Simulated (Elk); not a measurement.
## Single-point calculation, with input and output: TiHg

TiHg (4 atoms in the cell), computed with DFT, LDA (Perdew-Wang), all-electron APW+lo, core hole, Dirac cores, scalar-relativistic bands, no spin polarisation (Elk 11.2.3 (patched build)).

The structure derives from an entry of the Crystallography Open Database. It belongs to a series of runs on one base structure; here: hole of 1 electron in 4f7/2 of atom 3 (Hg); settings varied at random: xc 3, ptnucl False.

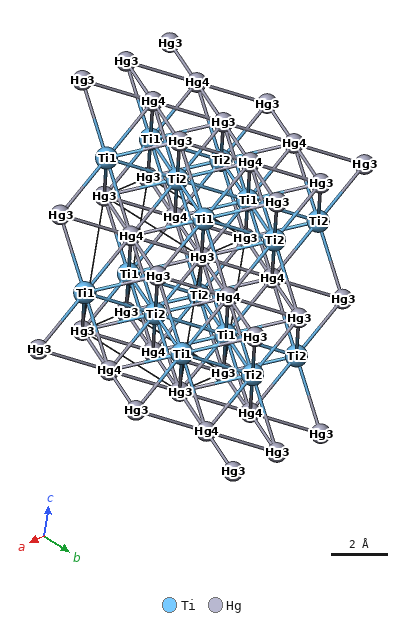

Figure 1. The structure as given in the input (ball-and-stick view of the reduced cell, repeated 2 × 2 × 2, seen slightly off an axis; atoms are numbered from 1 in the order of the input). An atom can appear more than once, as a periodic image. Near neighbours in the periodic cell (some may lie outside the picture): Ti has 8 Hg at 2.93 Å and 4 Ti at 3.01 Å; Hg has 4 Hg at 3.01 Å and 8 Ti at 2.93 Å.

### Summary

- outcome: converged
- space group (tolerance 0.01 Å): P4/mmm (123)
- total energy: −40996.082967 hartree
- Fermi energy: 0.315917 hartree
- hardware: 1 thread of Intel Xeon (Sapphire Rapids), 32 GiB of memory available, shared host
- wall time: 36 s
- peak memory: 0.09 GiB

Settings chosen away from the usual ones: hole of 1 electron in 4f7/2 of atom 3 (Hg); settings drawn wide: xc 3, ptnucl False. Warnings of the run: maximum iterations exceeded; core states of species 3 leak from the muffin-tin. Spin–orbit coupling is left out, which matters for Hg.

### The input (elk.in)
```
tasks
  0

xctype
  3

rgkmax
  7.0

gmaxvr
  12.0

lmaxapw
  8

lmaxo
  6

lmaxi
  3

nrmtscf
  1.5

nempty
  10

epspot
  1e-06

epsengy
  1e-05

maxscl
  120

lradstp
  4

swidth
  0.003

ptnucl
  .false.

sppath
  './'

avec
  0.00000000000 5.68618590900 7.63638326961
  5.68618590900 0.00000000000 7.63638326961
  5.68618590900 5.68618590900 0.00000000000

atoms
  3
  'Ti.in'
  2
  0.250000000000 0.250000000000 0.250000000000   0.000 0.000 0.000
  0.750000000000 0.750000000000 0.750000000000   0.000 0.000 0.000
  'Hg_h1.in'
  1
  0.000000000000 0.000000000000 0.000000000000   0.000 0.000 0.000
  'Hg.in'
  1
  0.500000000000 0.500000000000 0.500000000000   0.000 0.000 0.000

ngridk
  7 7 7
```

Launched with:
```bash
OMP_NUM_THREADS=1 elk
```

### Standard output
```
┌─────────────────────────────────┐
│ Elk code version 11.2.3 started │
└─────────────────────────────────┘

┌──────────────────┐
│ Current task : 0 │
└──────────────────┘

Warning(atom): maximum iterations exceeded

Warning(gndstate): core states of species 3 leak from the muffin-tin :   0.1246369813E-03

┌──────────────────┐
│ Elk code stopped │
└──────────────────┘
```

### INFO.OUT (set-up, first and last loops)
```
┌─────────────────────────┐
│ Elk code version 11.2.3 │
└─────────────────────────┘

All units are atomic (Hartree, Bohr, etc.)

┌─────────────────────────────────────────────────┐
│ Ground-state run starting from atomic densities │
└─────────────────────────────────────────────────┘

Lattice vectors :
   0.000000000       5.686185909       7.636383270
   5.686185909       0.000000000       7.636383270
   5.686185909       5.686185909       0.000000000

Reciprocal lattice vectors :
 -0.5524955926      0.5524955926      0.4113979803
  0.5524955926     -0.5524955926      0.4113979803
  0.5524955926      0.5524955926     -0.4113979803

Unit cell volume      :    493.8099343
Brillouin zone volume :   0.5023192046

Muffin-tin inner radius fraction :   0.1000000000E-01

Nuclei treated as charged spheres

Species : 1 (Ti)
 parameters loaded from : Ti.in
 name : titanium
 nuclear charge    :   -22.00000000
 electronic charge :    22.00000000
 atomic mass :    87256.20317
 muffin-tin radius :    2.310000000
 number of radial points in muffin-tin :    749
 inner part over the whole radius :   0.9282840218E-02
 number on inner part of muffin-tin    :    529
 approximate nuclear radius :   0.6805665174E-04
 number of mesh points to nuclear radius :    259
 atomic positions (lattice), magnetic fields (Cartesian) :
  1 :   0.25000000  0.25000000  0.25000000    0.00000000  0.00000000  0.00000000
  2 :  -0.25000000 -0.25000000 -0.25000000    0.00000000  0.00000000  0.00000000

Species : 2 (Hg_h1)
 parameters loaded from : Hg_h1.in
 name : mercury
 nuclear charge    :   -80.00000000
 electronic charge :    80.00000000
 atomic mass :    365653.2015
 muffin-tin radius :    2.700000000
 number of radial points in muffin-tin :   1049
 inner part over the whole radius :   0.9500386783E-02
 number on inner part of muffin-tin    :    757
 approximate nuclear radius :   0.1038385165E-03
 number of mesh points to nuclear radius :    412
 atomic positions (lattice), magnetic fields (Cartesian) :
  1 :   0.00000000  0.00000000  0.00000000    0.00000000  0.00000000  0.00000000

Species : 3 (Hg)
 parameters loaded from : Hg.in
 name : mercury
 nuclear charge    :   -80.00000000
 electronic charge :    80.00000000
 atomic mass :    365653.2015
 muffin-tin radius :    2.700000000
 number of radial points in muffin-tin :   1049
 inner part over the whole radius :   0.9500386783E-02
 number on inner part of muffin-tin    :    757
 approximate nuclear radius :   0.1038385165E-03
 number of mesh points to nuclear radius :    412
 atomic positions (lattice), magnetic fields (Cartesian) :
  1 :   0.50000000  0.50000000  0.50000000    0.00000000  0.00000000  0.00000000

Total number of atoms per unit cell :    4
Total muffin-tin volume :    268.1612470
 ratio of muffin-tin to unit cell volume :   0.5430454681

Spin treatment :
 spin-unpolarised

Number of Bravais lattice symmetries :   16
Number of crystal symmetries         :   16
Crystal has inversion symmetry
Real symmetric eigensolver will be used

k-point grid :      7     7     7
k-point offset :    0.000000000       0.000000000       0.000000000
k-point set is reduced with full crystal symmetry group
Total number of k-points :       40

Muffin-tin radius times maximum |G+k| :    7.000000000
 using average radius
Maximum |G+k| for APW functions       :    2.794411178
Maximum (1/2)|G+k|²                   :    3.904366915
Maximum |G| for potential and density :    12.00000000
Constant for pseudocharge density :    8
 order of it for each species :   15  15  15
 order of it for pair densities of each species (exact exchange by exxq0 0: 15) :    8  11  11
Radial integration step length :    4

G-vector grid sizes :     40    40    32
Number of G-vectors :    14457

Maximum angular momentum used for
 APW functions            :    8
 outer part of muffin-tin :    6
 inner part of muffin-tin :    3

Total nuclear charge    :   -204.0000000
Total core charge       :    143.0000000
Total valence charge    :    61.00000000
Total excess charge     :    0.000000000
Total electronic charge :    204.0000000

Effective Wigner radius, rₛ :   0.8329399299

Number of empty states         :     40
Total number of valence states :     71
Total number of core states    :    144

Third-order local-orbitals added for an l without core states : T
Total number of local-orbitals :     70

Exchange-correlation functional :      3     0     0
 Perdew-Wang/Ceperley-Alder, Phys. Rev. B 45, 13244 (1992)
 gradient requirement :    0
 local density approximation (LDA)

Smearing type :    3
 Fermi-Dirac
Smearing width :   0.3000000000E-02
Effective electronic temperature (K) :    947.3250744

Mixing type :    3
 Broyden mixing, J. Phys. A: Math. Gen. 17, L317 (1984)

Kohn-Sham potential initialised from atomic data

┌──────────────────────────────┐
│ Self-consistent loop started │
└──────────────────────────────┘

┌─────────────────┐
│ Loop number : 1 │
└─────────────────┘

Energies :
 Fermi                       :     0.15874992769149
 sum of occupied eigenvalues :     -25240.445478228
 electron kinetic            :      46990.343714409
 core electron kinetic       :      46432.616584633
 Coulomb                     :     -87182.039028378
 Coulomb potential           :     -71210.331542666
 nuclear-nuclear             :     -3516.1248028715
 electron-nuclear            :     -96200.135915801
 Hartree                     :      12534.221690294
 Madelung                    :     -51576.873257045
 xc potential                :     -1020.4576499705
 exchange                    :     -784.25167180908
 correlation                 :     -20.367355138838
 electron entropic           :    -0.27433531265055E-02
 total energy                :     -40996.317084271

Charges :
 core                        :    143.0000000
 valence                     :    61.00000000
 interstitial                :    6.196273894
 muffin-tins (core leakage)
  species : 1 (Ti)
   atom 1                    :    20.58101839     ( -0.7489860607E-06)
   atom 2                    :    20.58101839     ( -0.7489860607E-06)
  species : 2 (Hg_h1)
   atom 1                    :    77.97925121     (  0.9395435091E-04)
  species : 3 (Hg)
   atom 1                    :    78.66243812     (  0.1379323333E-03)
 total in muffin-tins        :    197.8037261
 total calculated charge     :    203.9988077
 total charge                :    204.0000000
 error                       :   0.1192320387E-02

┌─────────────────┐
│ Loop number : 2 │
└─────────────────┘

Energies :
 Fermi                       :     0.16094230429988
 sum of occupied eigenvalues :     -25240.857711267
 electron kinetic            :      46993.090716463
 core electron kinetic       :      46435.411922579
 Coulomb                     :     -87182.723141822
 Coulomb potential           :     -71209.203881758
 nuclear-nuclear             :     -3516.1248028715
 electron-nuclear            :     -96202.610003490
 Hartree                     :      12536.011664539
 Madelung                    :     -51578.121200943
 xc potential                :     -1024.7445459723
 exchange                    :     -784.27166240010
 correlation                 :     -20.367611468480
 electron entropic           :    -0.27213059551637E-02
 total energy                :     -40994.274420533

Charges :
 core                        :    143.0000000
 valence                     :    61.00000000
 interstitial                :    6.196751813
 muffin-tins (core leakage)
  species : 1 (Ti)
   atom 1                    :    20.55886317     ( -0.7489852969E-06)
   atom 2                    :    20.55886317     ( -0.7489852969E-06)
  species : 2 (Hg_h1)
   atom 1                    :    78.00420865     (  0.9352452896E-04)
  species : 3 (Hg)
   atom 1                    :    78.68131319     (  0.1375189996E-03)
 total in muffin-tins        :    197.8032482
 total calculated charge     :    203.9988122
 total charge                :    204.0000000
 error                       :   0.1187789914E-02

RMS change in Kohn-Sham potential (target) :   0.3403310689     (  0.1000000000E-05)
Absolute change in total energy (target)   :    2.042663737     (  0.1000000000E-04)

[... loops left out ...]

┌──────────────────┐
│ Loop number : 18 │
└──────────────────┘

Energies :
 Fermi                       :     0.31591717202055
 sum of occupied eigenvalues :     -25235.258596041
 electron kinetic            :      47012.059782399
 core electron kinetic       :      46437.692930175
 Coulomb                     :     -87202.681600204
 Coulomb potential           :     -71178.332661085
 nuclear-nuclear             :     -3516.1248028715
 electron-nuclear            :     -96272.982572785
 Hartree                     :      12586.425775453
 Madelung                    :     -51613.515269662
 xc potential                :     -1068.9857173544
 exchange                    :     -785.07306404409
 correlation                 :     -20.384683149998
 electron entropic           :    -0.33998897396901E-02
 total energy                :     -40996.082964889

Charges :
 core                        :    143.0000000
 valence                     :    61.00000000
 interstitial                :    5.974737883
 muffin-tins (core leakage)
  species : 1 (Ti)
   atom 1                    :    20.12172270     ( -0.7490159231E-06)
   atom 2                    :    20.12172270     ( -0.7490159231E-06)
  species : 2 (Hg_h1)
   atom 1                    :    78.74336006     (  0.8068856915E-04)
  species : 3 (Hg)
   atom 1                    :    79.03845667     (  0.1246369775E-03)
 total in muffin-tins        :    198.0252621
 total calculated charge     :    203.9988720
 total charge                :    204.0000000
 error                       :   0.1127963808E-02

RMS change in Kohn-Sham potential (target) :   0.5828530396E-08 (  0.1000000000E-05)
Absolute change in total energy (target)   :   0.7280170394E-05 (  0.1000000000E-04)

Convergence targets achieved

┌──────────────────┐
│ Loop number : 19 │
└──────────────────┘

Energies :
 Fermi                       :     0.31591716181551
 sum of occupied eigenvalues :     -25235.258598015
 electron kinetic            :      47012.059780542
 core electron kinetic       :      46437.692928664
 Coulomb                     :     -87202.681599969
 Coulomb potential           :     -71178.332661108
 nuclear-nuclear             :     -3516.1248028715
 electron-nuclear            :     -96272.982572426
 Hartree                     :      12586.425775328
 Madelung                    :     -51613.515269415
 xc potential                :     -1068.9857174492
 exchange                    :     -785.07306403952
 correlation                 :     -20.384683149982
 electron entropic           :    -0.33998897423562E-02
 total energy                :     -40996.082966506

Charges :
 core                        :    143.0000000
 valence                     :    61.00000000
 interstitial                :    5.974737895
 muffin-tins (core leakage)
  species : 1 (Ti)
   atom 1                    :    20.12172269     ( -0.7490163156E-06)
   atom 2                    :    20.12172269     ( -0.7490163156E-06)
  species : 2 (Hg_h1)
   atom 1                    :    78.74336005     (  0.8068857081E-04)
  species : 3 (Hg)
   atom 1                    :    79.03845666     (  0.1246369813E-03)
 total in muffin-tins        :    198.0252621
 total calculated charge     :    203.9988720
 total charge                :    204.0000000
 error                       :   0.1127963821E-02

┌──────────────────────────────┐
│ Self-consistent loop stopped │
└──────────────────────────────┘

Warning : core states of species 3 leak from the muffin-tin :   0.1246369813E-03

Wrote STATE.OUT
```

### File EVALCORE.OUT
```
Species :    1 (Ti), atom :    1
 n =  1, l =  0, k =  1 :   -177.9024781
 n =  2, l =  0, k =  1 :   -19.14804053
 n =  2, l =  1, k =  1 :   -15.92698018
 n =  2, l =  1, k =  2 :   -15.71541072

Species :    1 (Ti), atom :    2
 n =  1, l =  0, k =  1 :   -177.9024781
 n =  2, l =  0, k =  1 :   -19.14804053
 n =  2, l =  1, k =  1 :   -15.92698018
 n =  2, l =  1, k =  2 :   -15.71541072

Species :    2 (Hg_h1), atom :    1
 n =  1, l =  0, k =  1 :   -3048.519764
 n =  2, l =  0, k =  1 :   -540.1797262
 n =  2, l =  1, k =  1 :   -518.5323198
 n =  2, l =  1, k =  2 :   -447.0367299
 n =  3, l =  0, k =  1 :   -128.4446820
 n =  3, l =  1, k =  1 :   -118.6485516
 n =  3, l =  1, k =  2 :   -102.8167854
 n =  3, l =  2, k =  2 :   -86.49930316
 n =  3, l =  2, k =  3 :   -83.10529960
 n =  4, l =  0, k =  1 :   -28.38876492
 n =  4, l =  1, k =  1 :   -24.18380719
 n =  4, l =  1, k =  2 :   -20.32343210
 n =  4, l =  2, k =  2 :   -13.42504103
 n =  4, l =  2, k =  3 :   -12.70151466
 n =  4, l =  3, k =  3 :   -3.812961389
 n =  4, l =  3, k =  4 :   -3.653850761
 n =  5, l =  0, k =  1 :   -4.234065287

Species :    3 (Hg), atom :    1
 n =  1, l =  0, k =  1 :   -3047.904544
 n =  2, l =  0, k =  1 :   -539.5157196
 n =  2, l =  1, k =  1 :   -517.8808187
 n =  2, l =  1, k =  2 :   -446.3766714
 n =  3, l =  0, k =  1 :   -127.7038164
 n =  3, l =  1, k =  1 :   -117.9118217
 n =  3, l =  1, k =  2 :   -102.0766967
 n =  3, l =  2, k =  2 :   -85.76736137
 n =  3, l =  2, k =  3 :   -82.37135706
 n =  4, l =  0, k =  1 :   -27.74063662
 n =  4, l =  1, k =  1 :   -23.53880120
 n =  4, l =  1, k =  2 :   -19.70561054
 n =  4, l =  2, k =  2 :   -12.81408728
 n =  4, l =  2, k =  3 :   -12.09926048
 n =  4, l =  3, k =  3 :   -3.218882349
 n =  4, l =  3, k =  4 :   -3.064510129
 n =  5, l =  0, k =  1 :   -3.936847811
```

### File LINENGY.OUT
```
Species : 1 (Ti), atom : 1
 APW functions :
  l = 0, energy derivative = 0 :   0.1500000000
  l = 1, energy derivative = 0 :   0.1500000000
  l = 2, energy derivative = 0 :   0.1500000000
  l = 3, energy derivative = 0 :   0.1500000000
  l = 4, energy derivative = 0 :   0.1500000000
  l = 5, energy derivative = 0 :   0.1500000000
  l = 6, energy derivative = 0 :   0.1500000000
  l = 7, energy derivative = 0 :   0.1500000000
  l = 8, energy derivative = 0 :   0.1500000000
 local-orbital functions :
  l.o. = 1, l = 0, energy derivative = 0 :   0.1500000000
  l.o. = 1, l = 0, energy derivative = 1 :   0.1500000000
  l.o. = 2, l = 1, energy derivative = 0 :   0.1500000000
  l.o. = 2, l = 1, energy derivative = 1 :   0.1500000000
  l.o. = 3, l = 2, energy derivative = 0 :   0.1500000000
  l.o. = 3, l = 2, energy derivative = 1 :   0.1500000000
  l.o. = 4, l = 0, energy derivative = 0 :   0.1500000000
  l.o. = 4, l = 0, energy derivative = 0 :   -1.757500801
  l.o. = 5, l = 1, energy derivative = 0 :   0.1500000000
  l.o. = 5, l = 1, energy derivative = 0 :  -0.8919867592
  l.o. = 6, l = 2, energy derivative = 0 :   0.1500000000
  l.o. = 6, l = 2, energy derivative = 1 :   0.1500000000
  l.o. = 6, l = 2, energy derivative = 2 :   0.1500000000

Species : 1 (Ti), atom : 2
 APW functions :
  l = 0, energy derivative = 0 :   0.1500000000
  l = 1, energy derivative = 0 :   0.1500000000
  l = 2, energy derivative = 0 :   0.1500000000
  l = 3, energy derivative = 0 :   0.1500000000
  l = 4, energy derivative = 0 :   0.1500000000
  l = 5, energy derivative = 0 :   0.1500000000
  l = 6, energy derivative = 0 :   0.1500000000
  l = 7, energy derivative = 0 :   0.1500000000
  l = 8, energy derivative = 0 :   0.1500000000
 local-orbital functions :
  l.o. = 1, l = 0, energy derivative = 0 :   0.1500000000
  l.o. = 1, l = 0, energy derivative = 1 :   0.1500000000
  l.o. = 2, l = 1, energy derivative = 0 :   0.1500000000
  l.o. = 2, l = 1, energy derivative = 1 :   0.1500000000
  l.o. = 3, l = 2, energy derivative = 0 :   0.1500000000
  l.o. = 3, l = 2, energy derivative = 1 :   0.1500000000
  l.o. = 4, l = 0, energy derivative = 0 :   0.1500000000
  l.o. = 4, l = 0, energy derivative = 0 :   -1.757500801
  l.o. = 5, l = 1, energy derivative = 0 :   0.1500000000
  l.o. = 5, l = 1, energy derivative = 0 :  -0.8919867592
  l.o. = 6, l = 2, energy derivative = 0 :   0.1500000000
  l.o. = 6, l = 2, energy derivative = 1 :   0.1500000000
  l.o. = 6, l = 2, energy derivative = 2 :   0.1500000000

Species : 2 (Hg_h1), atom : 1
 APW functions :
  l = 0, energy derivative = 0 :   0.1500000000
  l = 1, energy derivative = 0 :   0.1500000000
  l = 2, energy derivative = 0 :   0.1500000000
  l = 3, energy derivative = 0 :   0.1500000000
  l = 4, energy derivative = 0 :   0.1500000000
  l = 5, energy derivative = 0 :   0.1500000000
  l = 6, energy derivative = 0 :   0.1500000000
  l = 7, energy derivative = 0 :   0.1500000000
  l = 8, energy derivative = 0 :   0.1500000000
 local-orbital functions :
  l.o. = 1, l = 0, energy derivative = 0 :   0.1500000000
  l.o. = 1, l = 0, energy derivative = 1 :   0.1500000000
  l.o. = 2, l = 1, energy derivative = 0 :   0.1500000000
  l.o. = 2, l = 1, energy derivative = 1 :   0.1500000000
  l.o. = 3, l = 2, energy derivative = 0 :   0.1500000000
  l.o. = 3, l = 2, energy derivative = 1 :   0.1500000000
  l.o. = 4, l = 1, energy derivative = 0 :   0.1500000000
  l.o. = 4, l = 1, energy derivative = 0 :   -2.282055373
  l.o. = 5, l = 2, energy derivative = 0 :   0.1500000000
  l.o. = 5, l = 2, energy derivative = 0 :  -0.1005222696

Species : 3 (Hg), atom : 1
 APW functions :
  l = 0, energy derivative = 0 :   0.1500000000
  l = 1, energy derivative = 0 :   0.1500000000
  l = 2, energy derivative = 0 :   0.1500000000
  l = 3, energy derivative = 0 :   0.1500000000
  l = 4, energy derivative = 0 :   0.1500000000
  l = 5, energy derivative = 0 :   0.1500000000
  l = 6, energy derivative = 0 :   0.1500000000
  l = 7, energy derivative = 0 :   0.1500000000
  l = 8, energy derivative = 0 :   0.1500000000
 local-orbital functions :
  l.o. = 1, l = 0, energy derivative = 0 :   0.1500000000
  l.o. = 1, l = 0, energy derivative = 1 :   0.1500000000
  l.o. = 2, l = 1, energy derivative = 0 :   0.1500000000
  l.o. = 2, l = 1, energy derivative = 1 :   0.1500000000
  l.o. = 3, l = 2, energy derivative = 0 :   0.1500000000
  l.o. = 3, l = 2, energy derivative = 1 :   0.1500000000
  l.o. = 4, l = 1, energy derivative = 0 :   0.1500000000
  l.o. = 4, l = 1, energy derivative = 0 :   -2.035269723
  l.o. = 5, l = 2, energy derivative = 0 :   0.1500000000
  l.o. = 5, l = 2, energy derivative = 0 :   0.6435650422E-01
```

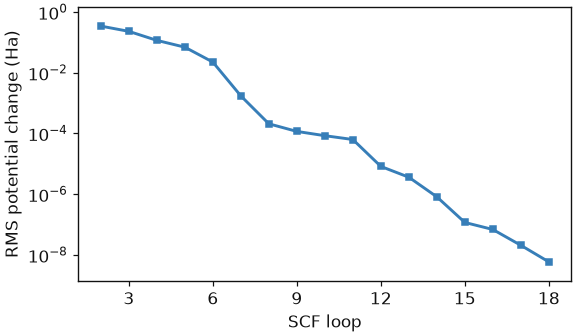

Figure 2. Convergence of the self-consistent field: RMS potential change against the SCF loop. The residual falls at every step.
